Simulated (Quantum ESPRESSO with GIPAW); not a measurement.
# ¹⁹F shift of KF, calculated and measured

Carobbiite (KF) in the cubic space group Fm3̄m. Shieldings were computed by the GIPAW method with PBEsol in Quantum ESPRESSO, with the atoms as given. A straight line, fitted to 13 measured shifts of other solids with a scatter of 7.2 ppm, turns shielding into shift; the zero is CFCl₃. The spectrum is drawn from the tensors for spinning at 50 kHz in 9.4 T, with lines 2.0 ppm wide; couplings between nuclei are left out.

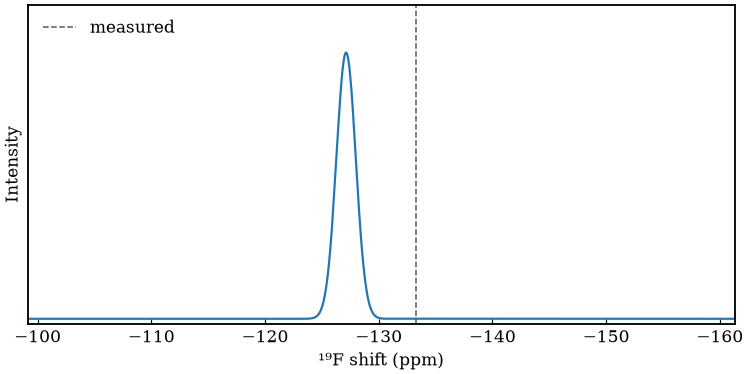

All F atoms are equivalent, each with six K at 2.67 Å.

Measured shift (dashed): −133.3 ppm, in “NMR parameters in alkali, alkaline earth and rare earth fluorides from first principle calculations” (2011, arXiv:1105.1645). The calculation misses it by 6.2 ppm.

Measured cost of this study's runs, whether or not they are used above (PBEsol, KF, 2 atoms, k-mesh 5×5×5, cutoff 55 Ry), all on 1 thread of Intel Xeon at 2.80GHz (Skylake/Cascade Lake), shared host:

| program | run | wall time |
| --- | --- | --- |
| Quantum ESPRESSO's pw.x | SCF | 59 s |
| Quantum ESPRESSO's gipaw.x | NMR shieldings | 3.7 min |

Each time is that of one step. Some steps read the files of earlier runs, which need not all be listed here.

[This study's Quantum ESPRESSO runs used a patched development version (8.0dev).]
